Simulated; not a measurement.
# LiF (Fm-3m): Hf_Li, q = −1

Wanted: the geometry of Hf_Li at charge −1 in LiF (Fm-3m), and the states that it brings. We take a cell of 54 host atoms with 1 Li taken out and 1 Hf put in.

Main program and level: unnamed code; plane-wave PAW DFT, PBEsol; relaxation and single points of a defect supercell at fixed charge in a uniform background.

## 1. The structure

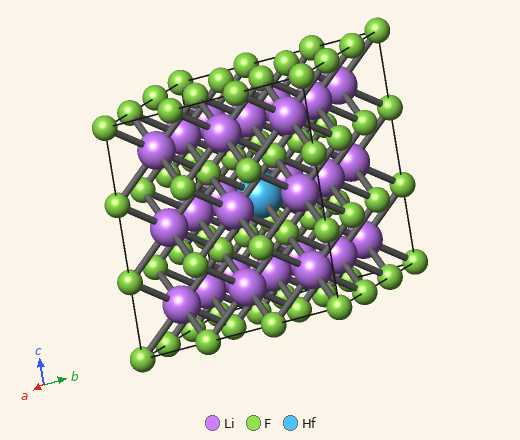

The cell as given, slightly off an axis (lithium purple, fluorine green, hafnium blue). Bonds to atoms that aren't drawn are left out. Some periodic images of atoms are drawn too.

The cell holds 54 atoms: 26 Li, 27 F and 1 Hf. Its edges and angles: a = 8.499 Å, b = 8.499 Å, c = 8.499 Å, α = 60.0°, β = 60.0°, γ = 60.0°. It derives from LiF (space group Fm-3m). Nearest the centre at fractional (0.667, 0.667, 0.333): Hf51 at 0.00 Å, F28 at 2.00 Å, F34 at 2.00 Å, F32 at 2.00 Å, F44 at 2.00 Å, F46 at 2.00 Å, F50 at 2.00 Å, Li13 at 2.83 Å. The cell carries charge −1.

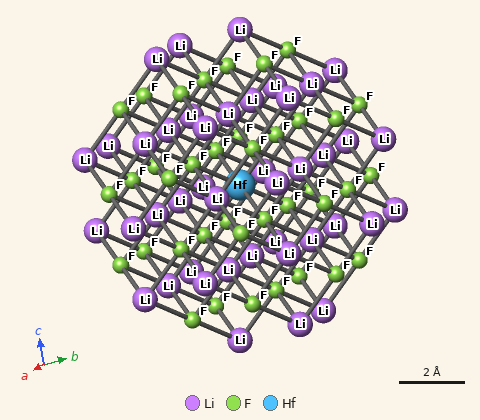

The atoms within 5 Å of the centre.

As a file:

```xyz
54
Lattice="0.0000 6.0099 6.0099 6.0099 0.0000 6.0099 6.0099 6.0099 0.0000" Properties=species:S:1:pos:R:3 pbc="T T T"
Li    0.0000    0.0000    0.0000
F     2.0033    2.0033    2.0033
Li    2.0033    2.0033    0.0000
F     4.0066    4.0066    2.0033
Li    4.0066    4.0066    0.0000
F     6.0099    6.0099    2.0033
Li    2.0033    0.0000    2.0033
F     4.0066    2.0033    4.0066
Li    4.0066    2.0033    2.0033
F     6.0099    4.0066    4.0066
Li    6.0099    4.0066    2.0033
F     8.0132    6.0099    4.0066
Li    4.0066    0.0000    4.0066
F     6.0099    2.0033    6.0099
Li    6.0099    2.0033    4.0066
F     8.0132    4.0066    6.0099
Li    8.0132    4.0066    4.0066
F    10.0165    6.0099    6.0099
Li    0.0000    2.0033    2.0033
F     2.0033    4.0066    4.0066
Li    2.0033    4.0066    2.0033
F     4.0066    6.0099    4.0066
Li    4.0066    6.0099    2.0033
F     6.0099    8.0132    4.0066
Li    2.0033    2.0033    4.0066
F     4.0066    4.0066    6.0099
Li    4.0066    4.0066    4.0066
F     6.0099    6.0099    6.0099
Li    6.0099    6.0099    4.0066
F     8.0132    8.0132    6.0099
Li    4.0066    2.0033    6.0099
F     6.0099    4.0066    8.0132
Li    6.0099    4.0066    6.0099
F     8.0132    6.0099    8.0132
Li    8.0132    6.0099    6.0099
F    10.0165    8.0132    8.0132
Li    0.0000    4.0066    4.0066
F     2.0033    6.0099    6.0099
Li    2.0033    6.0099    4.0066
F     4.0066    8.0132    6.0099
Li    4.0066    8.0132    4.0066
F     6.0099   10.0165    6.0099
Li    2.0033    4.0066    6.0099
F     4.0066    6.0099    8.0132
Li    4.0066    6.0099    6.0099
F     6.0099    8.0132    8.0132
Li    6.0099    8.0132    6.0099
F     8.0132   10.0165    8.0132
Li    4.0066    4.0066    8.0132
F     6.0099    6.0099   10.0165
Hf    6.0099    6.0099    8.0132
F     8.0132    8.0132   10.0165
Li    8.0132    8.0132    8.0132
F    10.0165   10.0165   10.0165
```

The host's dielectric constants go in as inputs: 2.09 for the electrons alone, 9.46 with the ions, from a response run on this crystal (DFPT, PBEsol) at that run's own cell.

The cell's shortest repeat is 8.5 Å.

## 2. Relaxation, PBEsol

Each atom starts 0.05 Å or so off its site in a random direction: a symmetric start keeps its symmetry, and would miss off-centre moves and Jahn–Teller distortions. Forces are taken at one point at (¼, ¼, ¼). The cell holds 1 electron more than the neutral one, with a uniform background that keeps it neutral on the whole.

A first try with fixed occupations did not converge (60 cycles in all, 16 s). This run has a Fermi–Dirac width of 0.01 eV.

qm1.relax_smeared/input.yaml reads:

```yaml
crystal:
  lattice:
    - [0.0, 2.00329385, 2.00329385]
    - [2.00329385, 0.0, 2.00329385]
    - [2.00329385, 2.00329385, 0.0]
  atoms:
    - { symbol: Li, position: [0.0, 0.0, 0.0] }
    - { symbol: F, position: [0.5, 0.5, 0.5] }
  supercell: [3, 3, 3]
  defects: [{ substitution: { at: 50, symbol: Hf } }]
total_charge: -1
basis:
  ecutwfc: 420
  xc_grid: 2
hamiltonian:
  xc: pbesol
  pseudopotentials: { kind: paw, paw: { folder: soft_1 }, xc_functional: pbe }
kpoints:
  mp_grid: { grid: [1, 1, 1], shift: [0.25, 0.25, 0.25] }
scf:
  occupations: { method: fermi_dirac, width: 0.01 }
  max_iter: 60
output:
  forces: true
  charged_corrections: { epsilon: 2.09, static_epsilon: 9.46 }
relax:
  f_tol: 0.02
  max_steps: 80
  random_displacement: { amplitude: 0.05, seed: 216 }
checkpoint:
  write: "../qm1.relax_smeared.run"
  compress: false
  write_wavefunctions: true
  write_every: 100000
```

Launch:

```bash
$ dft run input.yaml --threads 4 --pin off --max-ram 7536MiB --backend cpu --events-out ev --progress --plain --runs-dir out
```

Numbers of over 12 decimals in the logs are rounded to 6 here.

Output:

```text
[... repeated set-up lines and file paths are left out, and long positions are rounded to six places ...]
Engine: dft, aarch64-unknown-linux-gnu
Pseudopotentials: kind: paw
Pseudopotential: Li, paw, valence charge 3, recommended cutoff 420 eV (normal), soft_1/Li.paw
Pseudopotential: F, paw, valence charge 7, recommended cutoff 420 eV (normal), soft_1/F.paw
Pseudopotential: Hf, paw, valence charge 26, recommended cutoff 420 eV (normal), soft_1/Hf.paw
Functional definition: PBEsol
  exchange = pbesol_x
  correlation = pbesol_c
Crystal: 54 atoms, lattice volume = 434.138 Å³
Basis set: ecut = 420 eV, 8441 PW (Γ), exchange–correlation on 120×120×120 points (8 copies of the dense FFT grid, shifted against one another)
Bands: 201, of which v1, the nominal top of the filled ones, is band 147 counted from 1 (146 counted from 0)
Symmetry: 1 space group operations
k-points: 1
Non-local potential: Li, projectors of the file, l = 0: 3, l = 1: 2, l = 2: 1
Non-local potential: F, projectors of the file, l = 0: 2, l = 1: 2, l = 2: 1
Non-local potential: Hf, projectors of the file, l = 0: 3, l = 1: 2, l = 2: 2, l = 3: 3
PAW form: soft (Blöchl's): semilocal exchange-correlation on the pseudo side does not see the compensation charge
PAW frozen core: F, regenerated for the run's functional, and the local potential with it (the file was generated under x = pbe(κ = 0.804, μ = 0.219515), c = pbe(β = 0.066725))
PAW frozen core: Hf, regenerated for the run's functional, and the local potential with it (the file was generated under x = pbe(κ = 0.804, μ = 0.219515), c = pbe(β = 0.066725))
PAW one-centre angular grid: Li, 110 points (default); XC on 64 Gauss nodes
PAW one-centre angular grid: F, 110 points (default); XC on 64 Gauss nodes
PAW one-centre angular grid: Hf, 590 points (default); XC on 64 Gauss nodes
Initial density: superposition of atomic densities (chi_scale 0.1, normalization cell, long waves kept (reshape's long-wave potential 0.87 eV rms))
Initial wavefunctions: pseudopotential atomic-orbital guess
Functional: x = pbesol(κ = 0.804, μ = 0.123457), c = pbesol(β = 0.046)
SCF iter   1: F=—  HF=-42662.245576 eV  |F-HF|=—  |Δ(HF+E_count)|=         —  Δρ=2.82e-1  dr2=8.40e2  ethr=3.10e-3  ⟨swp⟩=6.0  Hψ=893  notcnv=0  defer=21
preconditioner: auto → Resta (q_TF=auto, 2.557 Å⁻¹)  ε∞=3.1  [insulator: Δε(μ)=0.300 eV  Ē_g=18.129 eV  σ=0.010 eV  W_gap=1.00  n_scr=112 (ndim 8)  ℏωp=26.4 eV  f_vac=0.000  D(μ)=0.00/eV (n_scr^D=0)  ε∞_Penn≈3.1]
SCF iter   2: F=—  HF=-42567.071013 eV  |F-HF|=—  |Δ(HF+E_count)|=    9.52e1  Δρ=6.84e-2  dr2=3.91e1  ethr=3.10e-3  ⟨swp⟩=4.0  Hψ=525  notcnv=0  defer=47
SCF iter   3: F=—  HF=-42548.560105 eV  |F-HF|=—  |Δ(HF+E_count)|=    1.85e1  Δρ=3.92e-2  dr2=3.71e0  ethr=3.10e-3  ⟨swp⟩=4.0  Hψ=500  notcnv=0  defer=44
SCF iter   4: F=—  HF=-42548.979669 eV  |F-HF|=—  |Δ(HF+E_count)|=   4.20e-1  Δρ=2.85e-2  dr2=2.31e0  ethr=1.26e-3  ⟨swp⟩=2.0  Hψ=389  notcnv=0  defer=44
SCF iter   5: F=—  HF=-42549.758403 eV  |F-HF|=—  |Δ(HF+E_count)|=   7.79e-1  Δρ=2.70e-2  dr2=2.77e0  ethr=7.87e-4  ⟨swp⟩=2.0  Hψ=389  notcnv=0  defer=44
SCF iter   6: F=—  HF=-42549.718099 eV  |F-HF|=—  |Δ(HF+E_count)|=   4.03e-2  Δρ=2.52e-2  dr2=2.17e0  ethr=7.87e-4  ⟨swp⟩=3.0  Hψ=323  notcnv=0  defer=44
SCF iter   7: F=—  HF=-42549.577573 eV  |F-HF|=—  |Δ(HF+E_count)|=   1.41e-1  Δρ=2.11e-2  dr2=1.47e0  ethr=7.37e-4  ⟨swp⟩=3.0  Hψ=161  notcnv=0  defer=44
SCF iter   8: F=—  HF=-42549.535317 eV  |F-HF|=—  |Δ(HF+E_count)|=   4.23e-2  Δρ=1.90e-2  dr2=1.25e0  ethr=5.01e-4  ⟨swp⟩=3.0  Hψ=323  notcnv=0  defer=44
SCF iter   9: F=—  HF=-42549.463256 eV  |F-HF|=—  |Δ(HF+E_count)|=   7.21e-2  Δρ=1.42e-2  dr2=6.38e-1  ethr=4.25e-4  ⟨swp⟩=1.0  Hψ=157  notcnv=0  defer=44
SCF iter  10: F=—  HF=-42549.433117 eV  |F-HF|=—  |Δ(HF+E_count)|=   3.01e-2  Δρ=5.92e-3  dr2=1.07e-1  ethr=2.17e-4  ⟨swp⟩=2.0  Hψ=159  notcnv=0  defer=44
SCF iter  11: F=—  HF=-42549.437442 eV  |F-HF|=—  |Δ(HF+E_count)|=   4.33e-3  Δρ=7.31e-3  dr2=1.78e-1  ethr=3.65e-5  ⟨swp⟩=3.0  Hψ=316  notcnv=0  defer=44
SCF iter  12: F=—  HF=-42549.434854 eV  |F-HF|=—  |Δ(HF+E_count)|=   2.59e-3  Δρ=5.77e-3  dr2=1.13e-1  ethr=3.65e-5  ⟨swp⟩=1.0  Hψ=157  notcnv=0  defer=44
SCF iter  13: F=—  HF=-42549.432829 eV  |F-HF|=—  |Δ(HF+E_count)|=   2.03e-3  Δρ=4.30e-3  dr2=7.01e-2  ethr=3.65e-5  ⟨swp⟩=1.0  Hψ=157  notcnv=0  defer=44
SCF iter  14: F=—  HF=-42549.434975 eV  |F-HF|=—  |Δ(HF+E_count)|=   2.15e-3  Δρ=6.32e-3  dr2=1.32e-1  ethr=2.39e-5  ⟨swp⟩=3.0  Hψ=165  notcnv=0  defer=44
SCF iter  15: F=—  HF=-42549.430982 eV  |F-HF|=—  |Δ(HF+E_count)|=   3.99e-3  Δρ=1.48e-3  dr2=7.67e-3  ethr=2.39e-5  ⟨swp⟩=2.0  Hψ=159  notcnv=0  defer=44
SCF iter  16: F=—  HF=-42549.431432 eV  |F-HF|=—  |Δ(HF+E_count)|=   4.51e-4  Δρ=1.53e-3  dr2=7.85e-3  ethr=2.61e-6  ⟨swp⟩=1.0  Hψ=201  notcnv=0  defer=44
SCF iter  17: F=—  HF=-42549.431233 eV  |F-HF|=—  |Δ(HF+E_count)|=   1.99e-4  Δρ=6.60e-4  dr2=1.48e-3  ethr=2.61e-6  ⟨swp⟩=1.0  Hψ=157  notcnv=0  defer=44
SCF iter  18: F=—  HF=-42549.431180 eV  |F-HF|=—  |Δ(HF+E_count)|=   5.34e-5  Δρ=1.25e-4  dr2=5.61e-5  ethr=5.02e-7  ⟨swp⟩=1.0  Hψ=157  notcnv=0  defer=44
SCF iter  19: F=—  HF=-42549.431178 eV  |F-HF|=—  |Δ(HF+E_count)|=   1.66e-6  Δρ=1.17e-4  dr2=4.18e-5  ethr=1.91e-8  ⟨swp⟩=2.0  Hψ=306  notcnv=0  defer=44
SCF iter  20: F=-42549.431175 eV  HF=-42549.431177 eV  |F-HF|=2.71e-6  |Δ(HF+E_count)|=   9.00e-7  Δρ=4.11e-5  dr2=5.74e-6  ethr=3.40e-9  ⟨swp⟩=3.0  Hψ=604  notcnv=0
SCF 1 converged in 20 iterations: F = -42549.431175 eV  dr2 = 5.74e-6
  greatest PAW one-centre occupation: 1.000 electrons in one spin orbital (limit 2), on the Li atom at site 32 (counted from 0), in its partial waves of l = 0
relax step   1: F+E_penalty+E_count = -42549.43117472 eV  Δ(F+E_penalty+E_count) = +0.000e0 eV  max|allowed force component| = 4.132e0 eV/Å  Δτ_max = 0.0000 Å  (20 SCF iters, dr2 threshold 1.00e-5 eV, accepted)
[... the SCF cycles and remarks between the steps are left out from here to the last step ...]
relax step   2: F+E_penalty+E_count = -42551.79917168 eV  Δ(F+E_penalty+E_count) = -2.368e0 eV  max|allowed force component| = 1.986e0 eV/Å  Δτ_max = 0.1538 Å  (16 SCF iters, dr2 threshold 1.00e-4 eV, accepted)
relax step   3: F+E_penalty+E_count = -42553.11400911 eV  Δ(F+E_penalty+E_count) = -1.315e0 eV  max|allowed force component| = 6.783e-1 eV/Å  Δτ_max = 0.2000 Å  (11 SCF iters, dr2 threshold 1.00e-4 eV, accepted)
relax step   4: F+E_penalty+E_count = -42553.33007840 eV  Δ(F+E_penalty+E_count) = -2.161e-1 eV  max|allowed force component| = 8.779e-1 eV/Å  Δτ_max = 0.1785 Å  (12 SCF iters, dr2 threshold 5.37e-5 eV, accepted)
relax step   5: F+E_penalty+E_count = -42553.47137907 eV  Δ(F+E_penalty+E_count) = -1.413e-1 eV  max|allowed force component| = 1.155e0 eV/Å  Δτ_max = 0.2000 Å  (10 SCF iters, dr2 threshold 8.99e-5 eV, accepted)
relax step   6: F+E_penalty+E_count = -42553.54340796 eV  Δ(F+E_penalty+E_count) = -7.203e-2 eV  max|allowed force component| = 3.581e-1 eV/Å  Δτ_max = 0.1709 Å  (10 SCF iters, dr2 threshold 1.00e-4 eV, accepted)
relax step   7: F+E_penalty+E_count = -42553.65401525 eV  Δ(F+E_penalty+E_count) = -1.106e-1 eV  max|allowed force component| = 2.509e-1 eV/Å  Δτ_max = 0.2000 Å  (10 SCF iters, dr2 threshold 1.23e-5 eV, accepted)
relax step   8: F+E_penalty+E_count = -42553.62900312 eV  Δ(F+E_penalty+E_count) = +2.501e-2 eV  max|allowed force component| = 5.777e-1 eV/Å  Δτ_max = 0.1572 Å  (10 SCF iters, dr2 threshold 6.05e-6 eV, rejected (line search))
relax step   9: F+E_penalty+E_count = -42553.71867248 eV  Δ(F+E_penalty+E_count) = -6.466e-2 eV  max|allowed force component| = 2.087e-1 eV/Å  Δτ_max = 0.0753 Å  (13 SCF iters, accepted)
relax step  10: F+E_penalty+E_count = -42553.74940444 eV  Δ(F+E_penalty+E_count) = -3.073e-2 eV  max|allowed force component| = 1.960e-1 eV/Å  Δτ_max = 0.1000 Å  (8 SCF iters, dr2 threshold 2.14e-5 eV, accepted)
relax step  11: F+E_penalty+E_count = -42553.75626943 eV  Δ(F+E_penalty+E_count) = -6.865e-3 eV  max|allowed force component| = 1.598e-1 eV/Å  Δτ_max = 0.0812 Å  (7 SCF iters, dr2 threshold 2.66e-5 eV, accepted)
relax step  12: F+E_penalty+E_count = -42553.77658159 eV  Δ(F+E_penalty+E_count) = -2.031e-2 eV  max|allowed force component| = 8.366e-2 eV/Å  Δτ_max = 0.0331 Å  (7 SCF iters, dr2 threshold 1.70e-5 eV, accepted)
relax step  13: F+E_penalty+E_count = -42553.77484845 eV  Δ(F+E_penalty+E_count) = +1.733e-3 eV  max|allowed force component| = 2.207e-1 eV/Å  Δτ_max = 0.0501 Å  (8 SCF iters, dr2 threshold 1.92e-6 eV, rejected (line search))
relax step  14: F+E_penalty+E_count = -42553.78227097 eV  Δ(F+E_penalty+E_count) = -5.689e-3 eV  max|allowed force component| = 8.897e-2 eV/Å  Δτ_max = 0.0244 Å  (9 SCF iters, accepted)
relax step  15: F+E_penalty+E_count = -42553.77730396 eV  Δ(F+E_penalty+E_count) = +4.967e-3 eV  max|allowed force component| = 1.546e-1 eV/Å  Δτ_max = 0.1000 Å  (9 SCF iters, dr2 threshold 2.17e-6 eV, rejected (line search))
relax step  16: F+E_penalty+E_count = -42553.78484147 eV  Δ(F+E_penalty+E_count) = -2.571e-3 eV  max|allowed force component| = 3.520e-2 eV/Å  Δτ_max = 0.0426 Å  (10 SCF iters, accepted)
relax step  17: F+E_penalty+E_count = -42553.78531326 eV  Δ(F+E_penalty+E_count) = -4.718e-4 eV  max|allowed force component| = 1.179e-2 eV/Å  Δτ_max = 0.0045 Å  (7 SCF iters, accepted)
SCF iter   1: F=—  HF=-42553.785446 eV  |F-HF|=—  |Δ(HF+E_count)|=         —  Δρ=7.38e-4  dr2=2.07e-3  ethr=5.33e-6  ⟨swp⟩=6.0  Hψ=560  notcnv=0  defer=47
SCF iter   2: F=—  HF=-42553.784999 eV  |F-HF|=—  |Δ(HF+E_count)|=   4.48e-4  Δρ=2.42e-4  dr2=1.43e-4  ethr=7.04e-7  ⟨swp⟩=2.0  Hψ=384  notcnv=0  defer=49
SCF iter   3: F=—  HF=-42553.785004 eV  |F-HF|=—  |Δ(HF+E_count)|=   5.24e-6  Δρ=1.47e-4  dr2=6.89e-5  ethr=4.86e-8  ⟨swp⟩=2.0  Hψ=304  notcnv=0  defer=49
SCF iter   4: F=—  HF=-42553.785571 eV  |F-HF|=—  |Δ(HF+E_count)|=   5.68e-4  Δρ=7.35e-5  dr2=1.26e-5  ethr=2.34e-8  ⟨swp⟩=2.0  Hψ=299  notcnv=0  defer=49
SCF iter   5: F=—  HF=-42553.785577 eV  |F-HF|=—  |Δ(HF+E_count)|=   6.00e-6  Δρ=3.80e-5  dr2=5.34e-6  ethr=4.27e-9  ⟨swp⟩=2.0  Hψ=300  notcnv=0  defer=49
SCF iter   6: F=—  HF=-42553.785577 eV  |F-HF|=—  |Δ(HF+E_count)|=   5.65e-7  Δρ=5.13e-6  dr2=1.18e-7  ethr=1.81e-9  ⟨swp⟩=2.0  Hψ=300  notcnv=0  defer=49
SCF iter   7: F=-42553.785577 eV  HF=-42553.785577 eV  |F-HF|=3.78e-10  |Δ(HF+E_count)|=   2.13e-8  Δρ=2.63e-6  dr2=3.27e-8  ethr=3.40e-11  ⟨swp⟩=4.0  Hψ=506  notcnv=0
SCF 18 converged in 7 iterations: F = -42553.785577 eV  dr2 = 3.27e-8
relax step  18: F+E_penalty+E_count = -42553.78557684 eV  Δ(F+E_penalty+E_count) = -2.636e-4 eV  max|allowed force component| = 9.708e-3 eV/Å  Δτ_max = 0.0038 Å  (7 SCF iters, accepted)
NSCF: frozen V_eff on 1 k-points
the band table was solved once a step of the walk had ended and its energy, with any forces and stress, was formed, with the checks that follow a solve (817 applications of the Hamiltonian). They found nothing against the state; [...]
SCF converged after 7 iterations
Free energy (F): -42553.785577 eV
Harris-Foulkes:  -42553.785577 eV  (|F-HF|=3.78e-10)
Internal energy: -42553.785170 eV  (E = F + TS)
E sigma→0 (E₀):  -42553.785373 eV
Entropy (-TS):   -0.000407 eV (-0.008 meV/atom)
Fermi energy:    10.135022 eV
--- Per-component energies (eV) ---
  E_band       = -3097.719756
  E_kinetic    = 6258.148239
  E_local      = -25795.959572  (includes V_loc(G=0)·N_el)
  E_nonlocal   = 1931.895536
  E_hartree    = 10114.026924
  E_xc         = -2587.047012
  E_vxc        = -3255.629619  (∫ρ·V_xc dr)
  E_paw        = -13522.738665  (= ΣΔE_a)
  E_vpaw       = -2464.259935  (= ΣTr[D̂ρ^β])
  E_aug_tail   = 0.026041  (compensation charges beyond the density's cutoff)
  E_ewald      = -18954.533669
  E_core_change = 2.397008  (= ΣΔE_core)
  E_smearing   = -0.000407  (= −TS)
  E_closure    = 0.000000  (closes the sum)
  E_deformation_potential = -16.720088  (in the stress; not in F)
  Σ components = -42553.785577   (vs F -42553.785577, Δ=0.00e0)
--- Forces (eV/Å), atoms counted from 1 ---
  atom   1  Li    -0.00124095     0.00095758     0.00025814
  atom   2  F     -0.00136683    -0.00029228     0.00302014
  [... 25 atoms left out ...]
  atom  28  F     -0.00214450     0.00736419    -0.00084588
  [... 3 atoms left out ...]
  atom  32  F      0.00017817     0.00229605     0.00191896
  [... 1 atom left out ...]
  atom  34  F      0.00144483     0.00073788     0.00950282
  atom  35  Li    -0.00226936     0.00480205     0.00074419
  [... 8 atoms left out ...]
  atom  44  F      0.00082366    -0.00061321     0.00007213
  [... 1 atom left out ...]
  atom  46  F      0.00446218     0.00160075     0.00349822
  atom  47  Li     0.00250394    -0.00277227    -0.00051303
  [... 2 atoms left out ...]
  atom  50  F      0.00672862    -0.00970995     0.00032367
  atom  51  Hf    -0.00404007     0.00050062    -0.00335822
  [... 1 atom left out ...]
  atom  53  Li     0.00186766    -0.00038893     0.00040688
  [... 1 atom left out ...]
  max |Σ_I F_I| component: 2.06e-4 eV/Å
--- Charged-cell corrections in eV (Makov–Payne, q = -1.000 e, ε = 9.460) ---
  F (periodic)     = -42553.785577  (uncorrected; the corrections below are reported, never added to it)
  E_corr1          = +0.290309  (monopole, q²α_M/2εL)
  F Makov-Payne    = -42553.495267  (F + E_corr1; no measured alignment; for a localised charge, not one spread in a band: unchecked)
  no potential alignment in this run, which stands beside a crystal: run the host's input off dft write-host-input, and read the two finished runs by dft place-levels (neither reads a slab, a wire or a sheet, whose cell leaves a vacuum)
--- Band table (eV) ---
  k-point 0: bands = ["-53.1393", "-38.5718", "-38.5213", "-38.4602", [... 193 left out ...] "19.1054", "19.2410", "19.5261", "19.6266"]
--- Relaxed structure (18 steps of the walk, 15 accepted, 0 SCFs on fresh bases) ---
  F+E_penalty+E_count = -42553.78557684 eV   max|allowed force component| = 9.708e-3 eV/Å
  atoms:
    - { symbol: Li, position: [0.010816, -0.002061, -0.009826] }
    - { symbol: F, position: [0.162364, 0.170277, 0.158615] }
    [... 25 atoms left out ...]
    - { symbol: F, position: [0.459332, 0.491028, 0.520241] }
    [... 3 atoms left out ...]
    - { symbol: F, position: [0.463236, 0.847480, 0.161229] }
    [... 1 atom left out ...]
    - { symbol: F, position: [0.409923, 0.840331, 0.503999] }
    - { symbol: Li, position: [0.330022, 0.639025, 0.694400] }
    [... 8 atoms left out ...]
    - { symbol: F, position: [0.856879, 0.494857, 0.156503] }
    [... 1 atom left out ...]
    - { symbol: F, position: [0.912980, 0.483086, 0.451019] }
    - { symbol: Li, position: [0.658944, 0.334168, 0.675922] }
    [... 2 atoms left out ...]
    - { symbol: F, position: [0.900354, 0.809921, 0.139502] }
    - { symbol: Hf, position: [0.662347, 0.683171, 0.359116] }
    [... 1 atom left out ...]
    - { symbol: Li, position: [0.678295, 0.674019, 0.675222] }
    [... 1 atom left out ...]
```

Elapsed: 91 s, on 4 threads of Arm Neoverse V1, shared host; peak memory 0.89 GiB.

[end of part 1 of 2]

[Logs are printed without paths, hosts, clocks, repeated set-up lines and the standing remarks that a program may print on its own settings, such as how far it seeks lower states.]

[Hosts, paths, dates, database ids (printed as entryN), source tags and the programs' standing remarks are cut or masked in the printed files.]

[A defect's name tells the site on which it was built; relaxed atoms can leave that site.]

[For some hosts the program warned that the k-mesh of the response run may be too coarse for force constants and the static dielectric constant; such warnings are not shown here.]
